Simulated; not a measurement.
# C₂H₈S₂Sn: one molecule under many settings

Aim: run C₂H₈S₂Sn under a spread of inputs, and see what each costs and gives.

Program: an electronic-structure code, Gaussian basis. Level of theory: the settings change from run to run. These are calculated values, not measurements.

## Step 1: The geometry

The structure was relaxed beforehand with PBE0-D4 in a triple-zeta def2 set. Sn takes a core potential in def2 sets; no spin-orbit term is included.

13 atoms, charge 0, spin multiplicity 1.

Atoms are counted from 1 here; the program's logs count them from 0.

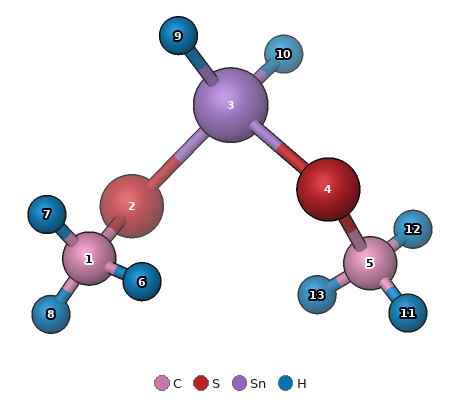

The structure; carbon pink, sulfur red, tin purple, hydrogen blue; atoms are numbered from 1 in the order of the file.

## Step 2: B97M-V/x2c-TZVPPall

Set apart from the defaults: charge -1, multiplicity 2, a grid of angular degree 23.

in.yaml reads:

```yaml
crystal:
  periodic: [false, false, false]
  atoms:
    - {symbol: C, position_ang: [-1.735154, 0.478586, 1.409147]}
    - {symbol: S, position_ang: [-0.956934, 1.656530, 0.264968]}
    - {symbol: Sn, position_ang: [1.311855, 0.909202, 0.426460]}
    - {symbol: S, position_ang: [1.313209, -1.415301, -0.146937]}
    - {symbol: C, position_ang: [0.549645, -1.311017, -1.792739]}
    - {symbol: H, position_ang: [-1.468797, -0.548244, 1.157204]}
    - {symbol: H, position_ang: [-1.459286, 0.689448, 2.442343]}
    - {symbol: H, position_ang: [-2.812557, 0.602428, 1.299823]}
    - {symbol: H, position_ang: [1.900773, 1.001408, 2.024809]}
    - {symbol: H, position_ang: [2.197441, 1.842487, -0.693687]}
    - {symbol: H, position_ang: [0.335255, -2.333759, -2.102770]}
    - {symbol: H, position_ang: [1.228229, -0.858545, -2.515831]}
    - {symbol: H, position_ang: [-0.383379, -0.747922, -1.758089]}
basis:
  gaussian: {orbitals: x2c-TZVPPall, final_grid: {core_spheres: 8, valence_spheres: 7, degree: 23}}
total_charge: -1
magnetization: {spin_polarized: true, initial_magnetization: 1}
hamiltonian: {xc: {name: B97M-V}}
output: {forces: true}
```

Command:

```
dft run in.yaml --threads 4 --pin off --events-out ev --progress --plain --max-ram 11315MiB
```

What it wrote, shortened:

```text
Functional definition: B97M-V
  name "B97M-V"
  cite "Mardirossian & Head-Gordon, J. Chem. Phys. 142, 074111 (2015) doi:10.1063/1.4907719"
  cite "Becke, J. Chem. Phys. 107, 8554 (1997) doi:10.1063/1.475007"
  cite "Vydrov & Van Voorhis, J. Chem. Phys. 133, 244103 (2010) doi:10.1063/1.3521275"
  # Of w^i u^j: cxij and so on, Table III.
[...]
  gx(w, u) = cx00 + cx01*u + cx02*u^2 + (cx10 + cx11*u)*w
  gss(w, u) = css00 + css02*u^2 + css10*w + (css32*w^3 + css42*w^4)*u^2
  gos(w, u) = cos00 + cos01*u + cos03*u^3 + cos10*w + cos32*w^3*u^2
[...]
      + integral(e_c_pw_mod_opposite_spin*gos(b97_w_opposite, b97_u_opposite)) + vv10(b, c)
1984 factors; their error is unknown
[...]
mean field -191977.51957191 eV, -7055.0437172314 hartree, gradient 1.8e-5 eV, S^2 0.751994; 8 other end points of the search recorded, 0 dependent functions left out
[...]
reference -191977.51965496 eV, -7055.0437202831 hartree; 52, 51 occupied and 266, 267 virtual orbitals, 1984 factors
Total energy: -191977.51965496 eV, -7055.0437202831 hartree
Relativity: scalar
Atom 0 at    -1.735154     0.478586     1.409147 Å, force     0.094204    -0.007324    -0.113063 eV/Å
Atom 1 at    -0.956934     1.656530     0.264968 Å, force    -2.254689     1.626003    -0.230581 eV/Å
Atom 2 at     1.311855     0.909202     0.426460 Å, force    -0.239715    -0.166798    -0.078671 eV/Å
Atom 3 at     1.313209    -1.415301    -0.146937 Å, force     0.744792    -2.677075    -0.259217 eV/Å
Atom 4 at     0.549645    -1.311017    -1.792739 Å, force    -0.027378     0.052852     0.135743 eV/Å
Atom 5 at    -1.468797    -0.548244     1.157204 Å, force     0.054424    -0.069318     0.079441 eV/Å
Atom 6 at    -1.459286     0.689448     2.442343 Å, force    -0.011627    -0.086107    -0.057742 eV/Å
Atom 7 at    -2.812557     0.602428     1.299823 Å, force     0.149520     0.002852     0.023892 eV/Å
Atom 8 at     1.900773     1.001408     2.024809 Å, force     0.794443     0.218780     0.892557 eV/Å
Atom 9 at     2.197441     1.842487    -0.693687 Å, force     0.761466     0.865068    -0.387788 eV/Å
Atom 10 at     0.335255    -2.333759    -2.102770 Å, force     0.050600     0.136559     0.040948 eV/Å
Atom 11 at     1.228229    -0.858545    -2.515831 Å, force    -0.102205     0.007065     0.020666 eV/Å
Atom 12 at    -0.383379    -0.747922    -1.758089 Å, force    -0.013835     0.097442    -0.066187 eV/Å
Dipole moment:     0.060629     0.042331     0.019773 e Å
```

Wall time 49 s (4 threads of Arm Neoverse V2, shared host); peak memory 0.87 GiB.

Largest force 2.791 eV/Å, ⟨S²⟩ 0.752.

## Step 3: wB97M-V/def2-TZVPP

This run has multiplicity 3, coordinates scaled by 1.25, relativity set to scalar, the search for lower states set to light.

in.yaml reads:

```yaml
crystal:
  periodic: [false, false, false]
  atoms:
    - {symbol: C, position_ang: [-2.168943, 0.598233, 1.761434]}
    - {symbol: S, position_ang: [-1.196167, 2.070662, 0.331210]}
    - {symbol: Sn, position_ang: [1.639819, 1.136502, 0.533075]}
    - {symbol: S, position_ang: [1.641511, -1.769126, -0.183671]}
    - {symbol: C, position_ang: [0.687056, -1.638771, -2.240924]}
    - {symbol: H, position_ang: [-1.835996, -0.685305, 1.446505]}
    - {symbol: H, position_ang: [-1.824107, 0.861810, 3.052929]}
    - {symbol: H, position_ang: [-3.515696, 0.753035, 1.624779]}
    - {symbol: H, position_ang: [2.375967, 1.251759, 2.531011]}
    - {symbol: H, position_ang: [2.746802, 2.303109, -0.867109]}
    - {symbol: H, position_ang: [0.419068, -2.917198, -2.628463]}
    - {symbol: H, position_ang: [1.535286, -1.073181, -3.144789]}
    - {symbol: H, position_ang: [-0.479224, -0.934903, -2.197612]}
basis:
  gaussian: {orbitals: def2-TZVPP}
magnetization: {spin_polarized: true, initial_magnetization: 2}
hamiltonian: {xc: {name: wB97M-V}, pseudopotentials: {relativity: scalar}}
scf: {lower_state_search: light}
output: {forces: true}
```

The command is unchanged.

What it wrote:

```text
Functional definition: wB97M-V
  name "wB97M-V"
  cite "Mardirossian & Head-Gordon, J. Chem. Phys. 144, 214110 (2016) doi:10.1063/1.4952647"
  cite "Becke, J. Chem. Phys. 107, 8554 (1997) doi:10.1063/1.475007"
  cite "Vydrov & Van Voorhis, J. Chem. Phys. 133, 244103 (2010) doi:10.1063/1.3521275"
  # Of w^i u^j: cxij and so on, Table III.
  parameter omega = 0.3/bohr
  parameter cx = 0.15
  parameter cx01 = 1.007
  parameter cx10 = 0.259
  parameter css00 = 0.443
  parameter css04 = -1.437
  parameter css10 = -4.535
  parameter css20 = -3.390
  parameter css43 = 4.278
  parameter cos00 = 1.000
  parameter cos10 = 1.358
  parameter cos20 = 2.924
  parameter cos21 = -8.812
  parameter cos60 = -1.390
  parameter cos61 = 9.142
  parameter b = 6.0
  parameter c = 0.01
  gx(w, u) = 1 - cx + cx01*u + cx10*w
  gss(w, u) = css00 + css04*u^4 + css10*w + css20*w^2 + css43*w^4*u^3
  gos(w, u) = cos00 + cos10*w + (cos20 + cos21*u)*w^2 + (cos60 + cos61*u)*w^6
  exchange = spin_sum(e_x_unif_sr(omega)*gx(b97_w, b97_u_x)) + cx*exact_x_sr(omega) + exact_x_lr(omega)
  correlation = spin_sum(e_c_pw_mod_same_spin*gss(b97_w, b97_u_same))
      + integral(e_c_pw_mod_opposite_spin*gos(b97_w_opposite, b97_u_opposite)) + vv10(b, c)
1846 factors; their error is unknown
419 factors; integrals over basis functions are off by at most 2.0e-5 eV
mean field evaluation 1: about -29744.3221 eV, gradient 1.4e1 eV
mean field evaluation 2: about -29744.5703 eV, gradient 1.4e1 eV
mean field evaluation 4: about -29745.7921 eV, gradient 1.7e0 eV
mean field evaluation 8: about -29745.9963 eV, gradient 5.4e-1 eV
mean field evaluation 16: about -29746.0873 eV, gradient 1.7e-1 eV
mean field evaluation 32: about -29746.0127 eV, gradient 9.1e-1 eV
mean field -29746.12621126 eV, -1093.1499756151 hartree, gradient 2.5e-5 eV, S^2 2.051363; 6 other end points of the search recorded, 0 dependent functions left out
the calculation of the forces begins
reference -29746.12628345 eV, -1093.1499782683 hartree; 38, 36 occupied and 270, 272 virtual orbitals, 1846 factors
Total energy: -29746.12628345 eV, -1093.1499782683 hartree
Relativity: scalar
Atom 0 at    -2.168943     0.598233     1.761434 Å, force    -1.341980    -1.174035     1.067086 eV/Å
Atom 1 at    -1.196167     2.070662     0.331210 Å, force    -1.644417    -2.257027     2.312667 eV/Å
Atom 2 at     1.639819     1.136502     0.533075 Å, force     1.448024    -0.809539    -0.023840 eV/Å
Atom 3 at     1.641511    -1.769126    -0.183671 Å, force    -1.529896     1.762119    -2.821238 eV/Å
Atom 4 at     0.687056    -1.638771    -2.240924 Å, force    -0.558938    -0.172984    -1.273653 eV/Å
Atom 5 at    -1.835996    -0.685305     1.446505 Å, force    -0.830544     4.553062     0.835798 eV/Å
Atom 6 at    -1.824107     0.861810     3.052929 Å, force    -0.929525    -0.663339    -4.577067 eV/Å
Atom 7 at    -3.515696     0.753035     1.624779 Å, force     4.711299    -0.353186     0.318616 eV/Å
Atom 8 at     2.375967     1.251759     2.531011 Å, force    -0.546599    -0.001418    -1.783643 eV/Å
Atom 9 at     2.746802     2.303109    -0.867109 Å, force    -0.884058    -0.959763     1.323987 eV/Å
Atom 10 at     0.419068    -2.917198    -2.628463 Å, force     0.947841     4.351597     1.445766 eV/Å
Atom 11 at     1.535286    -1.073181    -3.144789 Å, force    -2.830965    -1.895515     3.220621 eV/Å
Atom 12 at    -0.479224    -0.934903    -2.197612 Å, force     3.989759    -2.379972    -0.045102 eV/Å
Dipole moment:    -1.048923     0.427067     0.246027 e Å
```

It took 2 min on 4 threads of Arm Neoverse V2, shared host; peak memory 2.5 GiB.

Largest force 4.735 eV/Å, dipole 5.57 D, ⟨S²⟩ 2.051.

## Step 4: BLYP/def2-SVP

Options: D3(BJ) with three-body dispersion.

in.yaml reads:

```yaml
crystal:
  periodic: [false, false, false]
  atoms:
    - {symbol: C, position_ang: [-1.735154, 0.478586, 1.409147]}
    - {symbol: S, position_ang: [-0.956934, 1.656530, 0.264968]}
    - {symbol: Sn, position_ang: [1.311855, 0.909202, 0.426460]}
    - {symbol: S, position_ang: [1.313209, -1.415301, -0.146937]}
    - {symbol: C, position_ang: [0.549645, -1.311017, -1.792739]}
    - {symbol: H, position_ang: [-1.468797, -0.548244, 1.157204]}
    - {symbol: H, position_ang: [-1.459286, 0.689448, 2.442343]}
    - {symbol: H, position_ang: [-2.812557, 0.602428, 1.299823]}
    - {symbol: H, position_ang: [1.900773, 1.001408, 2.024809]}
    - {symbol: H, position_ang: [2.197441, 1.842487, -0.693687]}
    - {symbol: H, position_ang: [0.335255, -2.333759, -2.102770]}
    - {symbol: H, position_ang: [1.228229, -0.858545, -2.515831]}
    - {symbol: H, position_ang: [-0.383379, -0.747922, -1.758089]}
basis:
  gaussian: {orbitals: def2-SVP}
hamiltonian: {xc: {name: BLYP}, dispersion: d3bjatm}
output: {forces: true}
```

The command is unchanged.

What it wrote, shortened:

```text
Functional definition: BLYP
  name "BLYP"
  cite "Becke, Phys. Rev. A 38, 3098 (1988) doi:10.1103/PhysRevA.38.3098"
  cite "Lee, Yang & Parr, Phys. Rev. B 37, 785 (1988) doi:10.1103/PhysRevB.37.785"
[...]
1481 factors; their error is unknown
[...]
mean field -29695.41350334 eV, -1091.2863179736 hartree, gradient 2.6e-5 eV, S^2 0.000000; 0 other end points of the search recorded, 0 dependent functions left out
[...]
reference -29695.41389927 eV, -1091.2863325238 hartree; 37, 37 occupied and 93, 93 virtual orbitals, 1481 factors
Total energy: -29696.24138952 eV, -1091.3167422295 hartree
Atom 0 at    -1.735154     0.478586     1.409147 Å, force    -0.056449    -0.093461     0.074578 eV/Å
Atom 1 at    -0.956934     1.656530     0.264968 Å, force    -0.463561     0.771560    -0.578585 eV/Å
Atom 2 at     1.311855     0.909202     0.426460 Å, force     0.472563     0.328307     0.153877 eV/Å
Atom 3 at     1.313209    -1.415301    -0.146937 Å, force     0.318348    -0.870741     0.530721 eV/Å
Atom 4 at     0.549645    -1.311017    -1.792739 Å, force    -0.065412     0.007740    -0.113356 eV/Å
Atom 5 at    -1.468797    -0.548244     1.157204 Å, force     0.131387    -0.534342    -0.091913 eV/Å
Atom 6 at    -1.459286     0.689448     2.442343 Å, force     0.120514     0.066127     0.564418 eV/Å
Atom 7 at    -2.812557     0.602428     1.299823 Å, force    -0.549358     0.046984    -0.034617 eV/Å
Atom 8 at     1.900773     1.001408     2.024809 Å, force     0.157035     0.014348     0.363337 eV/Å
Atom 9 at     2.197441     1.842487    -0.693687 Å, force     0.201373     0.234844    -0.247224 eV/Å
Atom 10 at     0.335255    -2.333759    -2.102770 Å, force    -0.115070    -0.509022    -0.181381 eV/Å
Atom 11 at     1.228229    -0.858545    -2.515831 Å, force     0.319789     0.239914    -0.421113 eV/Å
Atom 12 at    -0.383379    -0.747922    -1.758089 Å, force    -0.471159     0.297742    -0.018741 eV/Å
Dipole moment:    -0.055328    -0.038730    -0.018318 e Å
```

It took 1.8 s on 4 threads of Arm Neoverse V2, shared host.

Largest force 1.070 eV/Å, dipole 0.34 D.

(Part 1 of 2 ends here.)
